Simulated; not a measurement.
# Single-point calculation of C₃H₇BS

- system: C₃H₇BS
- method: RKS PBE0-D4/def2-TZVPP

The geometry comes from this level: PBE0-D4/def2-TZVP.

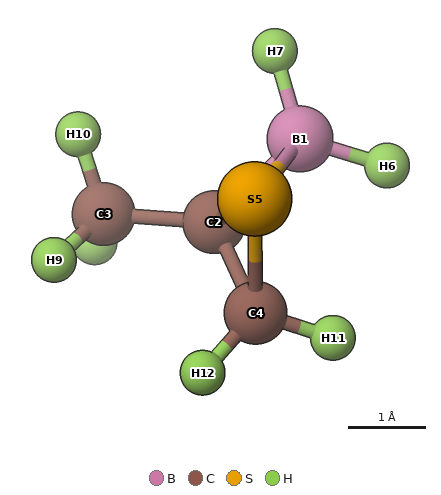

*The structure (ball-and-stick view, seen at a tilt; atoms are numbered from 1 in the order of the input).*

### The input
```yaml
crystal:
  periodic: [false, false, false]
  atoms:
    - {symbol: B, position_ang: [-0.854254, 1.285965, -0.250711]}
    - {symbol: C, position_ang: [-0.053337, 0.000362, 0.115170]}
    - {symbol: C, position_ang: [1.187196, -0.135906, 0.930290]}
    - {symbol: C, position_ang: [-0.618519, -1.130526, -0.631900]}
    - {symbol: S, position_ang: [0.064467, 0.158084, -1.735198]}
    - {symbol: H, position_ang: [-2.037938, 1.203004, -0.420142]}
    - {symbol: H, position_ang: [-0.323821, 2.348640, -0.091210]}
    - {symbol: H, position_ang: [0.897591, -0.374581, 1.959141]}
    - {symbol: H, position_ang: [1.841165, -0.933096, 0.568142]}
    - {symbol: H, position_ang: [1.741963, 0.802273, 0.953214]}
    - {symbol: H, position_ang: [-1.698171, -1.211049, -0.710342]}
    - {symbol: H, position_ang: [-0.069546, -2.068270, -0.652355]}
basis:
  gaussian: {orbitals: def2-TZVPP}
hamiltonian: {xc: pbe0, dispersion: d4}
output: {orbitals: {seedname: orbitals}}
```

Hardware: 4 CPU threads, shared host.

### What the program printed
```
Functional definition: PBE0
  name "PBE0"
  cite "Adamo & Barone, J. Chem. Phys. 110, 6158 (1999) doi:10.1063/1.478522"
  cite "Perdew, Burke & Ernzerhof, Phys. Rev. Lett. 77, 3865 (1996) doi:10.1103/PhysRevLett.77.3865"
  parent pbe
  parameter a = 0.25
  parameter kappa = 0.804
  parameter beta = 0.06672455060314922
  exchange = (1 - a)*pbe_x(kappa = kappa, mu = beta*pi^2/3) + a*exact_x
  correlation = pbe_c(beta = beta)
1437 factors; their error is unknown
mean field evaluation 1: about -14717.7395 eV, gradient 6.8e1 eV
mean field evaluation 2: about -14698.4344 eV, gradient 1.1e2 eV
mean field evaluation 4: about -14729.2286 eV, gradient 7.2e0 eV
mean field evaluation 8: about -14729.3476 eV, gradient 7.1e-2 eV
mean field evaluation 16: about -14729.3440 eV, gradient 1.2e-4 eV
mean field -14729.34401418 eV, -541.2934086130 hartree, gradient 4.4e-5 eV, S^2 0.000000; 0 other end points of the search recorded, 0 dependent functions left out
reference -14729.34404720 eV, -541.2934098267 hartree; 23, 23 occupied and 241, 241 virtual orbitals, 1437 factors
Total energy: -14729.57618616 eV, -541.3019407760 hartree
```

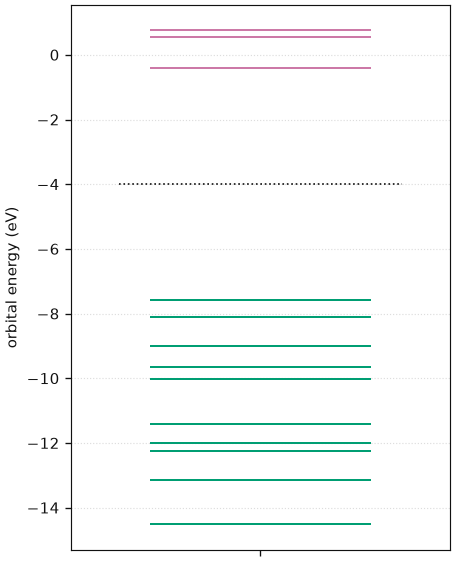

*Orbital energies near the frontier; the dotted line parts filled from empty levels, and levels within 0.02 eV of each other stand side by side.*

Highest filled −7.58 eV, lowest empty −0.40 eV, 7.18 eV apart.

### Results in brief

| quantity | value |
| --- | --- |
| outcome | converged |
| total energy | −14729.5762 eV |
| mean-field energy | −14729.3440 eV |
| dispersion energy | −0.2321 eV |
| SCF solution under orbital rotations | stable |
| HOMO | −7.58 eV |
| LUMO | −0.40 eV |
| wall time | 3.4 s (CPU time 13 s) |
| peak memory | 0.65 GiB |
